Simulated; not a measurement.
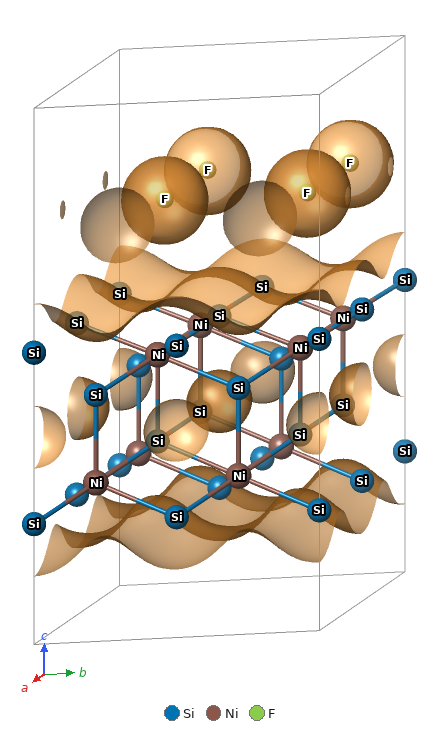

Figure. Si4Ni2F (slab). Isosurface of the valence pseudo-density at 0.1 e/Å³ (orange), seen slightly off an axis. Sticks mark near contacts.

A point of a scan over the structure, not its minimum; not relaxed (largest force 0.7 eV/Å); computed without spin polarisation; PAW files of the earlier set (soft_1).

These are results of DFT PBE+D3(BJ), scalar-relativistic, plane waves, PAW, not measurements.

Core electrons are frozen (PAW), and the valence fields are smoothed inside the atomic spheres.

```cif
data_structure
_symmetry_space_group_name_H-M 'P 1'
_symmetry_Int_Tables_number 1
_cell_length_a 3.8050
_cell_length_b 3.8050
_cell_length_c 21.8577
_cell_angle_alpha 90.000
_cell_angle_beta 90.000
_cell_angle_gamma 120.000
_cell_volume 274.06
loop_
_atom_site_label
_atom_site_type_symbol
_atom_site_fract_x
_atom_site_fract_y
_atom_site_fract_z
_atom_site_occupancy
Si1 Si 0.00000 0.00000 0.18300 1
Ni1 Ni 0.66667 0.33333 0.21854 1
Si2 Si 0.33333 0.66667 0.25407 1
Si3 Si 0.66667 0.33333 0.32540 1
Ni2 Ni 0.33333 0.66667 0.35960 1
Si4 Si 0.00000 0.00000 0.39152 1
F1 F 0.16667 0.66667 0.54250 1
```

> Which contacts does the surface bridge?

At this value the density is joined into sheets; it holds about 95 % of the electrons treated as valence (semicore included). It bridges the sampled Si–Ni (2.30 Å) contacts, where the density stays above the isovalue. It is pinched off along the sampled Si–F (3.70 Å) and F–F (3.81 Å) contacts. On the grid the lowest density along these lines, outside the cores, is 0.48 e/Å³ (Si–Ni, 2.30 Å), 0.02 e/Å³ (Si–F, 3.70 Å) and 0.006 e/Å³ (F–F, 3.81 Å).

> Does the calculation make it a metal, or give it a gap?

It is metallic or semimetallic at this level of theory: no gap opens.

Cost: the PBE+D3(BJ) single point behind this (7 atoms in its input) took 95 s of wall time on one thread of Arm Neoverse V1, with a peak memory of 0.6 GiB. Command: `dft run input.yaml --threads 1 --pin off --max-ram 3072MiB --backend cpu --events-out ev --progress --plain --runs-dir out`. The host was shared, so the time is rough. The program was a development build.
